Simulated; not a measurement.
Geometry relaxation, with input and output: AlIn2N3 (part 1 of 2)

- system: AlIn2N3 (P1, 12 atoms in the cell)
- method: DFT PBEsol, scalar-relativistic, plane waves, PAW, no spin polarisation

The structure derives from a Materials Project entry. It belongs to a series of runs on one base structure; here: all Al atoms moved 0.3 A in one direction; relaxed back.

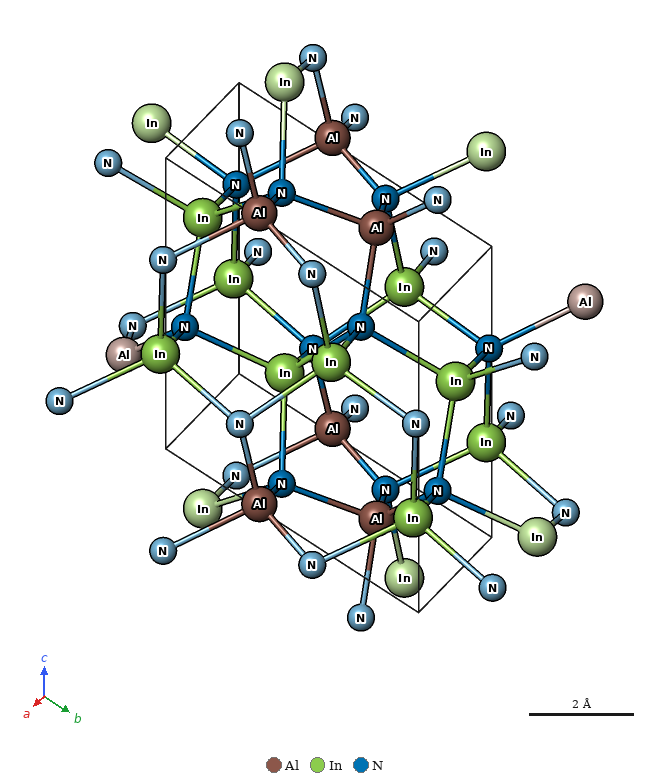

**Figure 1.** The input geometry (ball-and-stick view of the cell of the calculation, set on other vectors, seen slightly off an axis; neighbours outside the cell are drawn fainter). An atom can appear more than once, as a periodic image. Near neighbours in the periodic cell (some may lie outside the picture): Al has 4 N at 1.61 to 2.10 Å; In has 4 N at 2.15 to 2.17 Å; N has 1 Al at 1.61 to 2.10 Å and 3 In at 2.15 to 2.17 Å; N has 2 Al at 1.70 to 2.09 Å and 2 In at 2.16 Å.

### Results in brief

| quantity | value |
| --- | --- |
| outcome | converged |
| space group (tolerance 0.01 Å) | P1 (1) → Cmc2₁ (36) |
| electrons treated | 88 |
| free energy | −25427.3022 eV |
| Fermi energy | 9.358 eV |
| gap on the k-point mesh | 0.95 eV |
| pressure | −0.01 GPa |
| final volume | 162.60 Å³ |
| largest force (length of the vector) at the end | 0.001 eV/Å |
| final cell | a = 5.877 Å, b = 5.877 Å, c = 5.445 Å, α = 90.00°, β = 90.00°, γ = 59.84° |
| hardware | 2 threads of Intel Xeon @ 2.50GHz (Skylake/Cascade Lake), 32 GiB of memory available, shared host |
| wall time | 4.3 min (CPU time 8.5 min) |
| peak memory | 1 GiB |

Warnings of the run: the SCF threshold is looser than advised for the printed stress.

### Input
```yaml
crystal:
  lattice:
    - [5.0935041006, -2.9313072999, 0.0]
    - [5.0935041006, 2.9313072999, 0.0]
    - [0.0, 0.0, 5.4450163397]
  atoms:
    - { symbol: Al, position: [0.3472312293, 0.6199156742, 0.9657511374] }
    - { symbol: Al, position: [0.6658091839, 0.3013377196, 0.4657511374] }
    - { symbol: In, position: [0.9871467336, 0.3434024904, 0.9919729563] }
    - { symbol: In, position: [0.6631681289, 0.0194238857, 0.9919729563] }
    - { symbol: In, position: [0.0102451838, 0.6723468308, 0.4919729563] }
    - { symbol: In, position: [0.3342237885, 0.9963254355, 0.4919729563] }
    - { symbol: "N", position: [0.9692307543, 0.3406419325, 0.3895537746] }
    - { symbol: "N", position: [0.6659286868, 0.037339865, 0.3895537746] }
    - { symbol: "N", position: [0.0281611631, 0.6751073887, 0.8895537746] }
    - { symbol: "N", position: [0.3314632306, 0.9784094562, 0.8895537746] }
    - { symbol: "N", position: [0.3658564301, 0.6407141892, 0.3431954009] }
    - { symbol: "N", position: [0.6315354873, 0.375035132, 0.8431954009] }
basis:
  ecutwfc: 420
kpoints:
  mp_grid: { grid: [6, 6, 6] }
hamiltonian:
  xc: pbesol
scf:
  occupations: { method: gaussian, width: 0.05 }
output:
  forces: true
  stress: true
  eigenvalues: true
relax:
  adjacent_minimum: "off"
  f_tol: 0.01
  max_steps: 80
```

Launch command:
```bash
dft run input.yaml --threads 2 --pin off --max-ram 5120MiB --backend cpu --events-out ev --progress --plain --runs-dir out
```

### Output
```
Warning: output.stress: scf.convergence.dr2_threshold = 1e-7 eV (the SCF's general default) is looser than the 1.2e-9 eV advised for a printed stress (1e-10 eV for each atom of the cell: 12). What an SCF threshold leaves in a stress goes as its square root, and in the free energy as the threshold itself, and one threshold admits the most on a small cell: of the crystals measured, under no hybrid functional and no lock of the moments, on runs that ended without the residual-converged pass, on stresses that held no estimate of that error, the worst erred by over 100 MPa in a component at 1e-7 eV an atom and by under 5 at 1e-10. Every solve of this run answers to scf.convergence.dr2_threshold, and the tensor of one is reported: a single SCF on the reported geometry and on this run's grids (its basis.xc_grid and basis.ecutrho_ratio typed), with scf.convergence.dr2_threshold at 1.2e-9 eV or tighter, prints it and tightens no other solve. Else set scf.convergence.dr2_threshold to 1.2e-9 eV or tighter. The threshold is an SCF's pass mark: one that does not reach it within its budget of iterations ends unconverged, or closes short of it on a stop that the run arms, and scf.convergence.dr2_threshold's page says what that costs each kind of run
Engine: dft, x86_64-unknown-linux-gnu
Pseudopotentials: kind: paw
Pseudopotential: Al, paw, valence charge 3, recommended cutoff 420 eV (normal), Al.paw
Pseudopotential: In, paw, valence charge 13, recommended cutoff 420 eV (normal), In.paw
Pseudopotential: N, paw, valence charge 5, recommended cutoff 420 eV (normal), N.paw
Functional definition: PBEsol
  exchange = pbesol_x
  correlation = pbesol_c
Crystal: 12 atoms, lattice volume = 162.595 Å³
Basis set: ecut = 420 eV, 3199 PW (Γ), exchange–correlation on 80×80×80 points (8 copies of the dense FFT grid, shifted against one another)
Bands: 56, of which v1, the nominal top of the filled ones, is band 44 counted from 1 (43 counted from 0)
Symmetry: 1 space group operations
Space group: P1 (ITA 1), of the structure as read, at distance tolerance 5.5e-5 Å
k-points: 112 of 216 (time reversal used)
Non-local potential: Al, projectors of the file, l = 0: 2, l = 1: 2, l = 2: 1
Non-local potential: In, projectors of the file, l = 0: 2, l = 1: 2, l = 2: 2, l = 3: 2
Non-local potential: N, projectors of the file, l = 0: 2, l = 1: 2, l = 2: 1
PAW form: soft (Blöchl's): semilocal exchange-correlation on the pseudo side does not see the compensation charge
PAW frozen core: Al, regenerated for the run's functional, and the local potential with it (the file was generated under x = pbe(κ = 0.804, μ = 0.2195149727645171), c = pbe(β = 0.06672455060314922))
PAW frozen core: In, regenerated for the run's functional, and the local potential with it (the file was generated under x = pbe(κ = 0.804, μ = 0.2195149727645171), c = pbe(β = 0.06672455060314922))
PAW frozen core: N, regenerated for the run's functional, and the local potential with it (the file was generated under x = pbe(κ = 0.804, μ = 0.2195149727645171), c = pbe(β = 0.06672455060314922))
PAW one-centre angular grid: Al, 110 points (default); XC on 64 Gauss nodes
PAW one-centre angular grid: In, 590 points (default); XC on 64 Gauss nodes
PAW one-centre angular grid: N, 110 points (default); XC on 64 Gauss nodes
Initial density: superposition of atomic densities (neutral atoms: chi_scale 0, normalization atom), corrected by the library's trained network
Initial wavefunctions: pseudopotential atomic-orbital guess
Functional: x = pbesol(κ = 0.804, μ = 0.12345679012345678), c = pbesol(β = 0.046)
SCF iter   1: F=—  HF=-25425.414759 eV  |F-HF|=—  |Δ(HF+E_count)|=         —  Δρ=1.32e-2  dr2=3.12e-1  ethr=1.77e-3  ⟨swp⟩=6.5  Hψ=25134  notcnv=0  defer=177
preconditioner: auto → Resta (q_TF=auto, 2.463 Å⁻¹)  ε∞=4.5  [insulator: Δε(μ)=0.547 eV  Ē_g=14.561 eV  σ=0.050 eV  W_gap=1.00  n_scr=40 (ndim 8)  ℏωp=27.3 eV  f_vac=0.001  D(μ)=0.00/eV (n_scr^D=0)  ε∞_Penn≈4.5]
SCF iter   2: F=—  HF=-25425.344362 eV  |F-HF|=—  |Δ(HF+E_count)|=   7.04e-2  Δρ=4.77e-3  dr2=4.82e-2  ethr=3.54e-4  ⟨swp⟩=2.7  Hψ=9360  notcnv=0  defer=549
SCF iter   3: F=—  HF=-25425.332510 eV  |F-HF|=—  |Δ(HF+E_count)|=   1.19e-2  Δρ=8.23e-4  dr2=1.09e-3  ethr=5.48e-5  ⟨swp⟩=2.0  Hψ=8514  notcnv=0  defer=549
SCF iter   4: F=—  HF=-25425.332270 eV  |F-HF|=—  |Δ(HF+E_count)|=   2.40e-4  Δρ=1.28e-4  dr2=2.75e-5  ethr=1.24e-6  ⟨swp⟩=2.0  Hψ=7761  notcnv=0  defer=549
SCF iter   5: F=—  HF=-25425.332273 eV  |F-HF|=—  |Δ(HF+E_count)|=   3.93e-6  Δρ=3.76e-5  dr2=2.59e-6  ethr=3.13e-8  ⟨swp⟩=2.1  Hψ=8995  notcnv=0  defer=549
SCF iter   6: F=-25425.332275 eV  HF=-25425.332275 eV  |F-HF|=2.83e-8  |Δ(HF+E_count)|=   1.26e-6  Δρ=8.71e-6  dr2=1.16e-7  ethr=2.84e-9  ⟨swp⟩=11.3  Hψ=29101  notcnv=0
SCF 1 converged in 6 iterations: F = -25425.332275 eV  dr2 = 1.16e-7
  greatest PAW one-centre occupation: 0.984 electrons in one spin orbital (limit 2), on the In atom at site 3 (counted from 0), in its partial waves of l = 2
relax step   1: F+E_penalty+E_count = -25425.33227478 eV  Δ(F+E_penalty+E_count) = +0.000e0 eV  max|allowed force component| = 7.547e0 eV/Å  Δτ_max = 0.0000 Å  (6 SCF iters, dr2 threshold 2.50e-6 eV, accepted)
Initial density: handed on by an earlier stage of this run
Initial wavefunctions: those handed on with the density
iter 1 solved again at ethr=3.52e-4 eV; its pass at ethr=3.10e-3 eV (dr2=3.10e-1 eV) is discarded
SCF iter   1: F=—  HF=-25426.628308 eV  |F-HF|=—  |Δ(HF+E_count)|=         —  Δρ=1.53e-2  dr2=3.10e-1  ethr=3.52e-4  ⟨swp⟩=1.1  Hψ=26140  notcnv=0  defer=539
preconditioner: auto → Resta (q_TF=auto, 2.463 Å⁻¹)  ε∞=4.5  [insulator: Δε(μ)=0.853 eV  Ē_g=14.645 eV  σ=0.050 eV  W_gap=1.00  n_scr=40 (ndim 8)  ℏωp=27.3 eV  f_vac=0.000  D(μ)=0.00/eV (n_scr^D=0)  ε∞_Penn≈4.5]
SCF iter   2: F=—  HF=-25426.565567 eV  |F-HF|=—  |Δ(HF+E_count)|=   6.27e-2  Δρ=6.37e-3  dr2=5.20e-2  ethr=3.52e-4  ⟨swp⟩=2.4  Hψ=8436  notcnv=0  defer=539
SCF iter   3: F=—  HF=-25426.555095 eV  |F-HF|=—  |Δ(HF+E_count)|=   1.05e-2  Δρ=9.62e-4  dr2=1.17e-3  ethr=5.91e-5  ⟨swp⟩=2.0  Hψ=8850  notcnv=0  defer=539
SCF iter   4: F=—  HF=-25426.555051 eV  |F-HF|=—  |Δ(HF+E_count)|=   4.37e-5  Δρ=1.34e-4  dr2=4.15e-5  ethr=1.33e-6  ⟨swp⟩=2.1  Hψ=7961  notcnv=0  defer=539
iter 5 did not close the SCF: its close was put off for the readings that it lacked (scf_convergence_deferred on its scf_iter line)
SCF iter   5: F=-25426.555051 eV  HF=-25426.555051 eV  |F-HF|=2.96e-7  |Δ(HF+E_count)|=   5.00e-7  Δρ=3.78e-5  dr2=2.87e-6  ethr=4.72e-8  ⟨swp⟩=2.1  Hψ=10174  notcnv=0  defer=539
SCF iter   6: F=-25426.555052 eV  HF=-25426.555052 eV  |F-HF|=2.51e-8  |Δ(HF+E_count)|=   3.90e-7  Δρ=8.73e-6  dr2=1.86e-7  ethr=3.26e-9  ⟨swp⟩=8.9  Hψ=26143  notcnv=0
SCF 2 converged in 6 iterations: F = -25426.555052 eV  dr2 = 1.86e-7
relax step   2: F+E_penalty+E_count = -25426.55505173 eV  Δ(F+E_penalty+E_count) = -1.223e0 eV  max|allowed force component| = 3.757e0 eV/Å  Δτ_max = 0.1402 Å  (6 SCF iters, dr2 threshold 1.00e-4 eV, accepted)
SCF iter   1: F=—  HF=-25427.309681 eV  |F-HF|=—  |Δ(HF+E_count)|=         —  Δρ=1.26e-2  dr2=2.68e-1  ethr=2.49e-3  ⟨swp⟩=4.0  Hψ=17225  notcnv=0  defer=356
preconditioner: auto → Resta (q_TF=auto, 2.463 Å⁻¹)  ε∞=4.5  [insulator: Δε(μ)=0.938 eV  Ē_g=14.629 eV  σ=0.050 eV  W_gap=1.00  n_scr=40 (ndim 8)  ℏωp=27.3 eV  f_vac=0.000  D(μ)=0.00/eV (n_scr^D=0)  ε∞_Penn≈4.5]
SCF iter   2: F=—  HF=-25427.253959 eV  |F-HF|=—  |Δ(HF+E_count)|=   5.57e-2  Δρ=5.80e-3  dr2=5.83e-2  ethr=3.04e-4  ⟨swp⟩=2.0  Hψ=8070  notcnv=0  defer=555
SCF iter   3: F=—  HF=-25427.239352 eV  |F-HF|=—  |Δ(HF+E_count)|=   1.46e-2  Δρ=7.66e-4  dr2=7.92e-4  ethr=6.62e-5  ⟨swp⟩=2.0  Hψ=8513  notcnv=0  defer=555
SCF iter   4: F=—  HF=-25427.239252 eV  |F-HF|=—  |Δ(HF+E_count)|=   1.00e-4  Δρ=1.35e-4  dr2=3.72e-5  ethr=9.00e-7  ⟨swp⟩=2.2  Hψ=8307  notcnv=0  defer=555
iter 5 did not close the SCF: its close was put off for the readings that it lacked (scf_convergence_deferred on its scf_iter line)
SCF iter   5: F=-25427.239253 eV  HF=-25427.239254 eV  |F-HF|=6.16e-8  |Δ(HF+E_count)|=   1.78e-6  Δρ=3.65e-5  dr2=2.08e-6  ethr=4.23e-8  ⟨swp⟩=2.9  Hψ=10625  notcnv=0  defer=555
SCF iter   6: F=-25427.239254 eV  HF=-25427.239254 eV  |F-HF|=1.04e-8  |Δ(HF+E_count)|=   2.91e-7  Δρ=7.59e-6  dr2=1.30e-7  ethr=2.36e-9  ⟨swp⟩=8.9  Hψ=25849  notcnv=0
SCF 3 converged in 6 iterations: F = -25427.239254 eV  dr2 = 1.30e-7
  greatest PAW one-centre occupation: 0.984 electrons in one spin orbital (limit 2), on the In atom at site 4 (counted from 0), in its partial waves of l = 2
relax step   3: F+E_penalty+E_count = -25427.23925384 eV  Δ(F+E_penalty+E_count) = -6.842e-1 eV  max|allowed force component| = 9.713e-1 eV/Å  Δτ_max = 0.1118 Å  (6 SCF iters, dr2 threshold 1.00e-4 eV, accepted)
SCF iter   1: F=—  HF=-25427.308497 eV  |F-HF|=—  |Δ(HF+E_count)|=         —  Δρ=3.69e-3  dr2=1.98e-2  ethr=3.88e-4  ⟨swp⟩=3.9  Hψ=14906  notcnv=0  defer=563
preconditioner: auto → Resta (q_TF=auto, 2.463 Å⁻¹)  ε∞=4.5  [insulator: Δε(μ)=0.948 eV  Ē_g=14.643 eV  σ=0.050 eV  W_gap=1.00  n_scr=40 (ndim 8)  ℏωp=27.3 eV  f_vac=0.000  D(μ)=0.00/eV (n_scr^D=0)  ε∞_Penn≈4.5]
SCF iter   2: F=—  HF=-25427.303463 eV  |F-HF|=—  |Δ(HF+E_count)|=   5.03e-3  Δρ=1.76e-3  dr2=4.67e-3  ethr=2.25e-5  ⟨swp⟩=2.0  Hψ=11548  notcnv=0  defer=563
SCF iter   3: F=—  HF=-25427.302069 eV  |F-HF|=—  |Δ(HF+E_count)|=   1.39e-3  Δρ=2.68e-4  dr2=1.40e-4  ethr=5.31e-6  ⟨swp⟩=2.0  Hψ=7816  notcnv=0  defer=563
iter 4 did not close the SCF: its close was put off for the readings that it lacked (scf_convergence_deferred on its scf_iter line)
SCF iter   4: F=-25427.302043 eV  HF=-25427.302045 eV  |F-HF|=2.12e-6  |Δ(HF+E_count)|=   2.41e-5  Δρ=5.32e-5  dr2=6.89e-6  ethr=1.59e-7  ⟨swp⟩=2.1  Hψ=7700  notcnv=0  defer=563
iter 5 did not close the SCF: its close was put off for the readings that it lacked (scf_convergence_deferred on its scf_iter line)
SCF iter   5: F=-25427.302044 eV  HF=-25427.302044 eV  |F-HF|=1.72e-7  |Δ(HF+E_count)|=   2.74e-7  Δρ=1.41e-5  dr2=4.79e-7  ethr=7.83e-9  ⟨swp⟩=2.8  Hψ=11630  notcnv=0  defer=563
SCF iter   6: F=-25427.302044 eV  HF=-25427.302044 eV  |F-HF|=1.13e-8  |Δ(HF+E_count)|=   1.44e-9  Δρ=3.36e-6  dr2=2.98e-8  ethr=5.44e-10  ⟨swp⟩=9.7  Hψ=23278  notcnv=0
SCF 4 converged in 6 iterations: F = -25427.302044 eV  dr2 = 2.98e-8
  greatest PAW one-centre occupation: 0.984 electrons in one spin orbital (limit 2), on the In atom at site 2 (counted from 0), in its partial waves of l = 2
relax step   4: F+E_penalty+E_count = -25427.30204437 eV  Δ(F+E_penalty+E_count) = -6.279e-2 eV  max|allowed force component| = 2.478e-2 eV/Å  Δτ_max = 0.0398 Å  (6 SCF iters, dr2 threshold 6.31e-5 eV, accepted)
iter 1 solved again at ethr=3.85e-11 eV; its pass at ethr=3.10e-3 eV (dr2=3.39e-8 eV) is discarded
SCF iter   1: F=—  HF=-25427.302031 eV  |F-HF|=—  |Δ(HF+E_count)|=         —  Δρ=4.22e-6  dr2=3.52e-8  ethr=3.85e-11  ⟨swp⟩=2.0  Hψ=16306  notcnv=0
preconditioner: auto → Resta (q_TF=auto, 2.463 Å⁻¹)  ε∞=4.5  [insulator: Δε(μ)=0.953 eV  Ē_g=14.635 eV  σ=0.050 eV  W_gap=1.00  n_scr=40 (ndim 8)  ℏωp=27.3 eV  f_vac=0.000  D(μ)=0.00/eV (n_scr^D=0)  ε∞_Penn≈4.5]
iter 2 did not close the SCF: its close was put off for the readings that it lacked (scf_convergence_deferred on its scf_iter line)
SCF iter   2: F=-25427.302044 eV  HF=-25427.302044 eV  |F-HF|=4.10e-9  |Δ(HF+E_count)|=   1.31e-5  Δρ=2.21e-6  dr2=1.38e-8  ethr=3.85e-11  ⟨swp⟩=2.5  Hψ=10786  notcnv=0
iter 3 did not close the SCF: its close was put off for the readings that it lacked (scf_convergence_deferred on its scf_iter line)
SCF iter   3: F=-25427.302044 eV  HF=-25427.302044 eV  |F-HF|=1.30e-9  |Δ(HF+E_count)|=  3.89e-10  Δρ=9.29e-7  dr2=3.71e-9  ethr=1.57e-11  ⟨swp⟩=2.0  Hψ=8078  notcnv=0
iter 4 did not close the SCF: its close was put off for the readings that it lacked (scf_convergence_deferred on its scf_iter line)
SCF iter   4: F=-25427.302044 eV  HF=-25427.302044 eV  |F-HF|=5.82e-11  |Δ(HF+E_count)|=  2.66e-10  Δρ=3.70e-7  dr2=2.03e-10  ethr=4.21e-12  ⟨swp⟩=2.0  Hψ=7694  notcnv=0
iter 5 did not close the SCF: its close was put off for the readings that it lacked (scf_convergence_deferred on its scf_iter line)
SCF iter   5: F=-25427.302044 eV  HF=-25427.302044 eV  |F-HF|=7.28e-12  |Δ(HF+E_count)|=  2.18e-11  Δρ=2.38e-7  dr2=4.44e-11  ethr=1.00e-12  ⟨swp⟩=1.0  Hψ=5707  notcnv=0
SCF iter   6: F=-25427.302044 eV  HF=-25427.302044 eV  |F-HF|=0.00e0  |Δ(HF+E_count)|=  3.64e-12  Δρ=7.28e-8  dr2=4.64e-12  ethr=1.00e-12  ⟨swp⟩=1.0  Hψ=12427  notcnv=0
SCF 5 converged in 6 iterations: F = -25427.302044 eV  dr2 = 4.64e-12
relax step   5: F+E_penalty+E_count = -25427.30204438 eV  Δ(F+E_penalty+E_count) = -8.244e-9 eV  max|allowed force component| = 2.479e-2 eV/Å  Δτ_max = 0.0000 Å  (6 SCF iters, accepted)
SCF iter   1: F=—  HF=-25427.302185 eV  |F-HF|=—  |Δ(HF+E_count)|=         —  Δρ=2.23e-4  dr2=6.87e-5  ethr=9.89e-7  ⟨swp⟩=2.0  Hψ=13722  notcnv=0  defer=463
preconditioner: auto → Resta (q_TF=auto, 2.463 Å⁻¹)  ε∞=4.5  [insulator: Δε(μ)=0.955 eV  Ē_g=14.633 eV  σ=0.050 eV  W_gap=1.00  n_scr=40 (ndim 8)  ℏωp=27.3 eV  f_vac=0.000  D(μ)=0.00/eV (n_scr^D=0)  ε∞_Penn≈4.5]
SCF iter   2: F=—  HF=-25427.302180 eV  |F-HF|=—  |Δ(HF+E_count)|=   5.01e-6  Δρ=1.04e-4  dr2=1.68e-5  ethr=7.81e-8  ⟨swp⟩=2.0  Hψ=11616  notcnv=0  defer=468
SCF iter   3: F=—  HF=-25427.302175 eV  |F-HF|=—  |Δ(HF+E_count)|=   5.26e-6  Δρ=1.62e-5  dr2=5.21e-7  ethr=1.91e-8  ⟨swp⟩=2.0  Hψ=7764  notcnv=0  defer=468
iter 4 did not close the SCF: its close was put off for the readings that it lacked (scf_convergence_deferred on its scf_iter line)
SCF iter   4: F=-25427.302174 eV  HF=-25427.302174 eV  |F-HF|=4.44e-9  |Δ(HF+E_count)|=   9.78e-8  Δρ=2.94e-6  dr2=1.70e-8  ethr=5.92e-10  ⟨swp⟩=2.0  Hψ=7715  notcnv=0  defer=468
iter 5 did not close the SCF: its close was put off for the readings that it lacked (scf_convergence_deferred on its scf_iter line)
SCF iter   5: F=-25427.302174 eV  HF=-25427.302174 eV  |F-HF|=3.93e-10  |Δ(HF+E_count)|=  1.06e-10  Δρ=6.87e-7  dr2=1.05e-9  ethr=1.93e-11  ⟨swp⟩=2.2  Hψ=10101  notcnv=0  defer=468
SCF iter   6: F=-25427.302174 eV  HF=-25427.302174 eV  |F-HF|=3.27e-11  |Δ(HF+E_count)|=  1.09e-11  Δρ=1.97e-7  dr2=8.93e-11  ethr=1.19e-12  ⟨swp⟩=6.1  Hψ=18945  notcnv=0
SCF 6 converged in 6 iterations: F = -25427.302174 eV  dr2 = 8.93e-11
  greatest PAW one-centre occupation: 0.984 electrons in one spin orbital (limit 2), on the In atom at site 5 (counted from 0), in its partial waves of l = 2
relax step   6: F+E_penalty+E_count = -25427.30217443 eV  Δ(F+E_penalty+E_count) = -1.301e-4 eV  max|allowed force component| = 1.258e-3 eV/Å  Δτ_max = 0.0022 Å  (6 SCF iters, accepted)
```

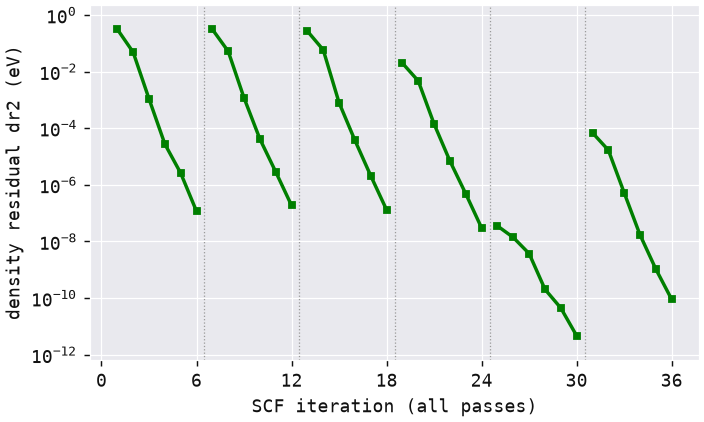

**Figure 2.** Convergence of the self-consistent field: density residual dr2 against the SCF iteration. The dotted lines part the SCF passes of the relaxation: geometry steps, rejected trials and re-solves on a re-selected basis. The 6 passes take 6 iterations each, 36 in all.
